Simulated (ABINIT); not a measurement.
# A GW chain in ABINIT: AlAs (F-43m), part 2 of 3

Aim: the G0W0 gap of AlAs (F-43m) on LDA, step by step.

ABINIT 10.8.3; LDA and many-body steps on it, plane waves. Known limits of the many-body steps: not at the basis limit; no spin-orbit coupling; coarse k mesh.

So far. Step 2 (Ground state): The gap is indirect, with the least direct gap 0.49 eV higher.

### Step 3. Bands along the symmetry lines

Level of this step: DFT, LDA, plane waves, norm-conserving pseudopotentials (ABINIT).

The cheap functional maps the bands first; the places of the edges decide which points the dearer methods must see.

File run.abi:

```
acell 3*1.0 Angstrom
rprim 
  0.000000000000 2.830400000000 2.830400000000
  2.830400000000 0.000000000000 2.830400000000
  2.830400000000 2.830400000000 -0.000000000000
ntypat 2
znucl 13 33
natom 2
typat 1 2
xred 
  0.000000000000 0.000000000000 0.000000000000
  0.250000000000 0.250000000000 0.250000000000
pp_dirpath "pseudos"
pseudos "Al.upf, As.upf"
ecut 44
iscf -2
irdden 1
kptopt 0
nkpt 50
kpt 
  0.00000000 0.00000000 0.00000000
  -0.06250000 -0.06250000 0.00000000
  -0.12500000 -0.12500000 0.00000000
  -0.18750000 -0.18750000 0.00000000
  -0.25000000 -0.25000000 0.00000000
  -0.31250000 -0.31250000 0.00000000
  -0.37500000 -0.37500000 0.00000000
  -0.43750000 -0.43750000 0.00000000
  -0.50000000 -0.50000000 0.00000000
  -0.48437500 -0.48437500 0.03125000
  -0.46875000 -0.46875000 0.06250000
  -0.45312500 -0.45312500 0.09375000
  -0.43750000 -0.43750000 0.12500000
  -0.42187500 -0.42187500 0.15625000
  -0.40625000 -0.40625000 0.18750000
  -0.39062500 -0.39062500 0.21875000
  -0.37500000 -0.37500000 0.25000000
  -0.37500000 0.00000000 0.37500000
  -0.32812500 0.00000000 0.32812500
  -0.28125000 0.00000000 0.28125000
  -0.23437500 0.00000000 0.23437500
  -0.18750000 0.00000000 0.18750000
  -0.14062500 0.00000000 0.14062500
  -0.09375000 0.00000000 0.09375000
  -0.04687500 0.00000000 0.04687500
  0.00000000 0.00000000 0.00000000
  0.00000000 0.00000000 0.06250000
  0.00000000 0.00000000 0.12500000
  0.00000000 0.00000000 0.18750000
  0.00000000 0.00000000 0.25000000
  0.00000000 0.00000000 0.31250000
  0.00000000 0.00000000 0.37500000
  0.00000000 0.00000000 0.43750000
  -0.00000000 -0.00000000 0.50000000
  -0.06250000 -0.03125000 0.46875000
  -0.12500000 -0.06250000 0.43750000
  -0.18750000 -0.09375000 0.40625000
  -0.25000000 -0.12500000 0.37500000
  -0.31250000 -0.15625000 0.34375000
  -0.37500000 -0.18750000 0.31250000
  -0.43750000 -0.21875000 0.28125000
  -0.50000000 -0.25000000 0.25000000
  -0.50000000 -0.28125000 0.21875000
  -0.50000000 -0.31250000 0.18750000
  -0.50000000 -0.34375000 0.15625000
  -0.50000000 -0.37500000 0.12500000
  -0.50000000 -0.40625000 0.09375000
  -0.50000000 -0.43750000 0.06250000
  -0.50000000 -0.46875000 0.03125000
  -0.50000000 -0.50000000 0.00000000
istwfk *1
nband 23
nbdbuf 5
tolwfr 1e-07
nstep 50
prtwf 0
prtvol 0
indata_prefix "in"
outdata_prefix "out"
tmpdata_prefix "tmp"
```

On the command line:

```sh
> OMP_NUM_THREADS=1 mpirun -n 4 abinit run.abi > log
```

Numbers of over 12 decimals in the logs are rounded to 6 here.

The program printed:

```text
.Version 10.8.3 of ABINIT. v10.8.2 released Aug 2026.

 Symmetries : space group F-4 3 m (#216); Bravais cF (face-center cubic)
[... echo of the input left out ...]
== DATASET  1 ==================================================================
-   mpi_nproc: 4, omp_nthreads: 1 (-1 if OMP is not activated)

--- !DatasetInfo
iteration_state: {dtset: 1, }
dimensions: {natom: 2, nkpt: 50, mband: 23, nsppol: 1, nspinor: 1, nspden: 1, mpw: 4314, }
cutoff_energies: {ecut:  44.0, pawecutdg:  -1.0, }
electrons: {nelect:   2.60000000E+01, charge:   0.00000000E+00, occopt:   1.00000000E+00, tsmear:   1.00000000E-02, }

 Real(R)+Recip(G) space primitive vectors, cartesian coordinates (Bohr,Bohr^-1):
 R(1)=  0.0000000  5.3486808  5.3486808  G(1)= -0.0934810  0.0934810  0.0934810
 R(2)=  5.3486808  0.0000000  5.3486808  G(2)=  0.0934810 -0.0934810  0.0934810
 R(3)=  5.3486808  5.3486808  0.0000000  G(3)=  0.0934810  0.0934810 -0.0934810
 Unit cell volume ucvol=  3.0603426E+02 bohr^3
 Angles (23,13,12)=  6.00000000E+01  6.00000000E+01  6.00000000E+01 degrees

 getcut: wavevector=  0.0000  0.0000  0.0000  ngfft=  48  48  48
         ecut(hartree)=     44.000   => boxcut(ratio)=   2.12514

--- Pseudopotential description ------------------------------------------------
- Al Generated using ONCVPSP code by D. R. Hamann
- 13.00000   3.00000  180309                  znucl, zion, pspdat
12 -1012 2 -1 1854                            pspcod,pspxc,lmax,lloc,mmax
     nproj     2     2     2
  pspatm : epsatm=    0.57439143
         --- l  ekb(1:nproj) -->
             0    5.725870    0.726131
             1    6.190420    0.914022
             2   -4.229503   -0.925599
 pspatm: atomic psp has been read  and splines computed

- As Generated using ONCVPSP code by D. R. Hamann
- 33.00000  23.00000  180309                  znucl, zion, pspdat
12 -1012 2 -1 1326                            pspcod,pspxc,lmax,lloc,mmax
     nproj     2     2     2
  pspatm : epsatm=   24.70505022
         --- l  ekb(1:nproj) -->
[...]
pspatm: atomic psp has been read  and splines computed

--------------------------------------------------------------------------------

================================================================================
 prteigrs : about to open file out_EIG
 Non-SCF case, kpt    1 (  0.00000  0.00000  0.00000), residuals and eigenvalues=
  3.23E-08  8.71E-09  2.23E-08  5.51E-08  4.86E-08  6.10E-08  9.01E-08  2.46E-08
  2.36E-08  3.48E-08  2.34E-08  3.45E-08  4.11E-08  4.85E-08  2.04E-08  3.31E-08
  1.00E-07  7.51E-08  4.19E-08  8.33E-08  2.01E-08  3.13E-08  8.91E-08
 -6.5650E+00 -4.5028E+00 -4.5028E+00 -4.5028E+00 -1.1032E+00 -1.1032E+00
 -1.1032E+00 -1.1028E+00 -1.1028E+00 -2.7255E-01  1.6556E-01  1.6556E-01
  1.6556E-01  2.3293E-01  3.2201E-01  3.2201E-01  3.2201E-01  4.8256E-01
  4.9944E-01  4.9944E-01  5.8253E-01  5.8253E-01  5.8253E-01
[...]
5.0956E-01  5.2381E-01  6.0037E-01  6.0037E-01  6.2167E-01
[...]
Non-SCF case, kpt   49 ( -0.50000 -0.46875  0.03125), residuals and eigenvalues=
[...]
6.2508E-01  6.2601E-01  6.5866E-01  6.6210E-01  6.8663E-01
 Non-SCF case, kpt   50 ( -0.50000 -0.50000  0.00000), residuals and eigenvalues=
[...]
-1.1032E+00 -1.1028E+00 -1.1027E+00 -2.0114E-01 -3.4538E-02  8.5664E-02
  8.5664E-02  2.1503E-01  2.4667E-01  5.4025E-01  5.4025E-01  5.9008E-01
  6.3029E-01  6.3029E-01  6.4491E-01  6.5180E-01  6.8061E-01

--- !ResultsGS
iteration_state: {dtset: 1, }
comment   : Summary of ground state results
lattice_vectors:
- [  0.0000000,   5.3486808,   5.3486808, ]
- [  5.3486808,   0.0000000,   5.3486808, ]
- [  5.3486808,   5.3486808,  -0.0000000, ]
lattice_lengths: [   7.56418,    7.56418,    7.56418, ]
lattice_angles: [ 60.000,  60.000,  60.000, ] # degrees, (23, 13, 12)
lattice_volume:   3.0603426E+02
convergence: {deltae:  0.000E+00, res2:  0.000E+00, residm:  9.996E-08, diffor:  0.000E+00, }
etotal    :  -3.10714259E+02
entropy   :   0.00000000E+00
fermie    :   1.65555703E-01
cartesian_stress_tensor: null
pressure_GPa: null
xred      :
- [  0.0000E+00,   0.0000E+00,   0.0000E+00, Al]
- [  2.5000E-01,   2.5000E-01,   2.5000E-01, As]
cartesian_forces: null
force_length_stats: {min: null, max: null, mean: null, }

 Integrated electronic density in atomic spheres:
 ------------------------------------------------
 Atom  Sphere_radius  Integrated_density
[...]
================================================================================

 ----iterations are completed or convergence reached----

 Mean square residual over all n,k,spin=   49.509E-09; max=  99.961E-09
 reduced coordinates (array xred) for    2 atoms
       0.000000000000      0.000000000000      0.000000000000
       0.250000000000      0.250000000000      0.250000000000

 cartesian coordinates (angstrom) at end:
    1      0.000000     0.000000     0.000000
    2      1.415200     1.415200     1.415200
 length scales=  1.889726125908  1.889726125908  1.889726125908 bohr
              =  1.000000000000  1.000000000000  1.000000000000 angstroms
 prteigrs : about to open file out_EIG
 Eigenvalues (hartree) for nkpt=  50  k points:
 kpt#   1, nband= 23, wtk=  1.00000, kpt=  0.0000  0.0000  0.0000 (reduced coord)
[...]
kpt#   2, nband= 23, wtk=  1.00000, kpt= -0.0625 -0.0625  0.0000 (reduced coord)
[...]
kpt#   3, nband= 23, wtk=  1.00000, kpt= -0.1250 -0.1250  0.0000 (reduced coord)
[...]
kpt#  49, nband= 23, wtk=  1.00000, kpt= -0.5000 -0.4687  0.0313 (reduced coord)
[...]
0.53923    0.57942    0.62508    0.62601    0.65866    0.66210    0.68663
 kpt#  50, nband= 23, wtk=  1.00000, kpt= -0.5000 -0.5000  0.0000 (reduced coord)
  -6.56497   -4.50276   -4.50276   -4.50276   -1.10326   -1.10316   -1.10316   -1.10282
  -1.10275   -0.20114   -0.03454    0.08566    0.08566    0.21503    0.24667    0.54025
   0.54025    0.59008    0.63029    0.63029    0.64491    0.65180    0.68061

== END DATASET(S) ==============================================================
================================================================================

 -outvars: echo values of variables after computation  --------
            nband          23
             nkpt          50
          spgroup         216
 [... the other variables as echoed above ...]

 Calculation completed.
```

It took 20 s on 4 MPI ranks of Arm Neoverse V1, shared host; peak memory 0.34 GiB.

This step gave:

```
gap                        : 1.346 eV
k of the valence top       : 0, 0, 0
k of the conduction bottom : -0.5, -0.5, 0
least direct gap           : 1.833 eV
```

The gap is 1.346 eV, as in the run before at this level.

The electronic bands at the labelled points (eV, zero at the top of the highest filled band):

```tsv
point	band 10	band 11	band 12	band 13	band 14	band 15	band 16	band 17
Γ	-11.92	0.00	0.00	0.00	1.83	4.26	4.26	4.26
X	-9.98	-5.45	-2.17	-2.17	1.35	2.21	10.20	10.20
U	-10.01	-5.19	-3.43	-1.80	2.15	4.90	8.11	8.20
jump to K	-10.01	-5.19	-3.43	-1.80	2.15	4.90	8.11	8.20
Γ	-11.92	0.00	0.00	0.00	1.83	4.26	4.26	4.26
L	-10.52	-5.59	-0.82	-0.82	2.01	4.65	4.65	7.59
W	-9.95	-5.10	-3.20	-2.84	4.26	5.57	5.62	5.99
X	-9.98	-5.45	-2.17	-2.17	1.35	2.21	10.20	10.20
```

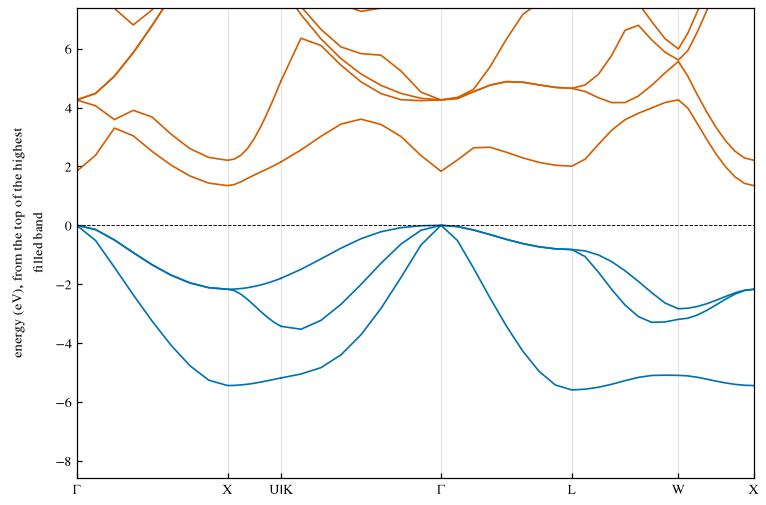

Electronic bands along the path; lines of filled and empty bands in two colours.

### Step 4. Empty states on the mesh, 4×4×4 mesh, 239 bands

The sums over transitions need many empty states on a uniform mesh; this step solves for them.

File run.abi:

```
acell 3*1.0 Angstrom
rprim 
  0.000000000000 2.830400000000 2.830400000000
  2.830400000000 0.000000000000 2.830400000000
  2.830400000000 2.830400000000 -0.000000000000
ntypat 2
znucl 13 33
natom 2
typat 1 2
xred 
  0.000000000000 0.000000000000 0.000000000000
  0.250000000000 0.250000000000 0.250000000000
pp_dirpath "pseudos"
pseudos "Al.upf, As.upf"
ecut 44
ngkpt 4 4 4
nshiftk 1
shiftk 0 0 0
kptopt 1
chksymbreak 0
irdden 1
istwfk *1
nband 239
prtvol 0
optdriver 6
gwr_task "HDIAGO"
paral_kgb 0
occopt 1
indata_prefix "in"
outdata_prefix "out"
tmpdata_prefix "tmp"
```

The program printed:

```text
[banner, memory and clock lines left out]
.Version 10.8.3 of ABINIT. v10.8.2 released Aug 2026.

 Symmetries : space group F-4 3 m (#216); Bravais cF (face-center cubic)
[... echo of the input left out ...]
== DATASET  1 ==================================================================
-   mpi_nproc: 4, omp_nthreads: 1 (-1 if OMP is not activated)

--- !DatasetInfo
iteration_state: {dtset: 1, }
dimensions: {natom: 2, nkpt: 8, mband: 239, nsppol: 1, nspinor: 1, nspden: 1, mpw: 4314, }
cutoff_energies: {ecut:  44.0, pawecutdg:  -1.0, }
electrons: {nelect:   2.60000000E+01, charge:   0.00000000E+00, occopt:   1.00000000E+00, tsmear:   1.00000000E-02, }

.Using double precision arithmetic; gwpc =  8

- Reading GS density from: in_DEN

--- Pseudopotential description ------------------------------------------------
- Al Generated using ONCVPSP code by D. R. Hamann
- 13.00000   3.00000  180309                  znucl, zion, pspdat
12 -1012 2 -1 1854                            pspcod,pspxc,lmax,lloc,mmax
     nproj     2     2     2
  pspatm : epsatm=    0.57439143
         --- l  ekb(1:nproj) -->
             0    5.725870    0.726131
             1    6.190420    0.914022
             2   -4.229503   -0.925599
 pspatm: atomic psp has been read  and splines computed

- As Generated using ONCVPSP code by D. R. Hamann
- 33.00000  23.00000  180309                  znucl, zion, pspdat
12 -1012 2 -1 1326                            pspcod,pspxc,lmax,lloc,mmax
     nproj     2     2     2
  pspatm : epsatm=   24.70505022
         --- l  ekb(1:nproj) -->
             0    4.065557   -2.237212
             1   -6.627970   -2.087645
             2  -10.058836   -4.332574
 pspatm: atomic psp has been read  and splines computed

   6.57265483E+02                                ecore*ucvol(ha*bohr**3)

 Total charge density [el/Bohr^3]
)     Maximum=    7.0823E+00  at reduced coord.    0.2083    0.2708    0.3125
)     Minimum=    1.3975E-03  at reduced coord.    0.0000    0.0000    0.0000
   Integrated=    2.6000E+01

 === KS gaps after direct diagonalization ===
 Indirect band gap semiconductor
 Fundamental gap:     1.346 (eV)
   VBM:     4.505 (eV) at k: [ 0.0000E+00,  0.0000E+00,  0.0000E+00]
   CBM:     5.851 (eV) at k: [ 5.0000E-01,  5.0000E-01,  0.0000E+00]
 Direct gap:         1.833 (eV) at k: [ 0.0000E+00,  0.0000E+00,  0.0000E+00]

== END DATASET(S) ==============================================================

 -outvars: echo values of variables after computation  --------
           etotal      0.0000000000E+00
            nband         239
             nkpt           8
          spgroup         216
 [... the other variables as echoed above ...]

 Calculation completed.
```

It took 1.9 min on 4 MPI ranks; peak memory 4.2 GiB; 7.4 min of CPU time.

Numbers from this step:

| Property | Result |
| --- | --- |
| gap | 1.346 eV |
| k of the valence top | 0, 0, 0 |
| k of the conduction bottom | 0.5, 0.5, 0 |
| least direct gap | 1.833 eV |
| k points computed | 8 |
| lowest point of the top converged band, above the valence top | 153.2469 eV |

On this mesh the gap is 1.346 eV.

### Step 5. Screening, 4×4×4 mesh, 231 bands, screening to 244.9 eV

The RPA dielectric matrix is built and inverted for each q.

This step: RPA screening on LDA, plane waves, norm-conserving pseudopotentials.

Changes to run.abi since step 4:

```diff
@@ -20,10 +20,11 @@
 chksymbreak 0
-irdden 1
 istwfk *1
-nband 239
-prtvol 0
-optdriver 6
-gwr_task "HDIAGO"
-paral_kgb 0
 occopt 1
+irdwfk 1
+optdriver 3
+nband 231
+ecuteps 9
+inclvkb 2
+awtr 1
+symchi 1
 indata_prefix "in"
```

The program printed:

```text
.Version 10.8.3 of ABINIT. v10.8.2 released Aug 2026.

 Symmetries : space group F-4 3 m (#216); Bravais cF (face-center cubic)
[... echo of the input left out ...]
== DATASET  1 ==================================================================
-   mpi_nproc: 4, omp_nthreads: 1 (-1 if OMP is not activated)

--- !DatasetInfo
iteration_state: {dtset: 1, }
dimensions: {natom: 2, nkpt: 8, mband: 231, nsppol: 1, nspinor: 1, nspden: 1, mpw: 4314, }
cutoff_energies: {ecut:  44.0, pawecutdg:  -1.0, }
electrons: {nelect:   2.60000000E+01, charge:   0.00000000E+00, occopt:   1.00000000E+00, tsmear:   1.00000000E-02, }

 SCREENING: Calculation of the susceptibility and dielectric matrices

 Based on a program developped by R.W. Godby, V. Olevano, G. Onida, and L. Reining.
 Incorporated in ABINIT by V. Olevano, G.-M. Rignanese, and M. Torrent.
.Using double precision arithmetic ; gwpc =  8

[... cell and pseudopotentials left out ...]
--------------------------------------------------------------------------------

 ==== K-mesh for the wavefunctions ====
 Number of points in the irreducible wedge :     8
[... list of points left out ...]
 Together with 24 symmetry operations and time-reversal symmetry
 yields    64 points in the full Brillouin Zone.

 ==== Q-mesh for the screening function ====
 Number of points in the irreducible wedge :     8
[... list of points left out ...]
 Together with 24 symmetry operations and time-reversal symmetry
 yields    64 points in the full Brillouin Zone.

 setmesh: FFT mesh size selected  =    36x   36x   36
          total number of points  =        46656

 vcoul_init : cutoff-mode = AUXILIARY_FUNCTION
 q-points for optical limit:   1
     1)      0.000010    0.000020    0.000030

- screening: taking advantage of time-reversal symmetry
- Maximum band index for partially occupied states nbvw = 13
- Remaining bands to be divided among processors   nbcw = 218
- Number of bands treated by each node ~54

 Number of electrons calculated from density =   26.0000; Expected =   26.0000
 average of density, n =  0.084958
 r_s =    1.4111
 omega_plasma =   28.1162 [eV]

 calculating chi0 at frequencies [eV] :
  1    0.000000E+00    0.000000E+00
  2    0.000000E+00    2.811624E+01

--------------------------------------------------------------------------------
  q-point number  1        q = ( 0.000000, 0.000000, 0.000000) [r.l.u.]
--------------------------------------------------------------------------------
[... chi0 elements left out ...]
 For q-point:  0.000010 0.000020 0.000030
  dielectric constant =  15.7764
  dielectric constant without local fields =  17.6362

  Average fulfillment of the sum rule on Im[epsilon] for q-point    1 :     60.55  [%]
[... wings left out ...]
  q-point number  2        q = ( 0.250000, 0.000000, 0.000000) [r.l.u.]
--------------------------------------------------------------------------------
[... chi0 elements left out ...]
  Average fulfillment of the sum rule on Im[epsilon] for q-point    2 :     66.67  [%]

 [... 6 further q-points ...]
```

Elapsed: 2.6 min, on 4 MPI ranks; peak memory 2.1 GiB; 11 min of CPU time.

This step gave:

```yaml
eps_infinity_with_local_fields_on_this_mesh_along_the_program_s_q_direction: 15.78
the_same_without_local_fields: 17.64
plasma_frequency: 28.12 eV
plane_waves_in_the_screening_matrix: 411
```

Local fields lower ε∞ by 11 %. On a Γ-centred mesh this coarse the value itself is usually too large, while a short band sum pulls it down.

[end of part 2 of 3]

[Paths, hosts, dates, memory and timing lines, banners, echoed tables and standing remarks are left out of the program output.]

[Logs are printed without paths, hosts, clocks, repeated set-up lines and the standing remarks that a program may print on its own settings, such as how far it seeks lower states.]

[Runs of the session that timed out or met a known fault of the program may be left out.]

[Hosts, paths, dates, database ids (printed as entryN), source tags and the programs' standing remarks are cut or masked in the printed files.]

[G0W0 gaps are taken among the corrected bands and points alone; a level outside them can change the order at an edge.]

[Where the unnamed code stands beside ABINIT at settings called matched, ABINIT's density can come from a denser mesh and the files from another edition; pairs whose starting gaps differed by over 0.03 eV were left out, so agreement reads better than it is.]
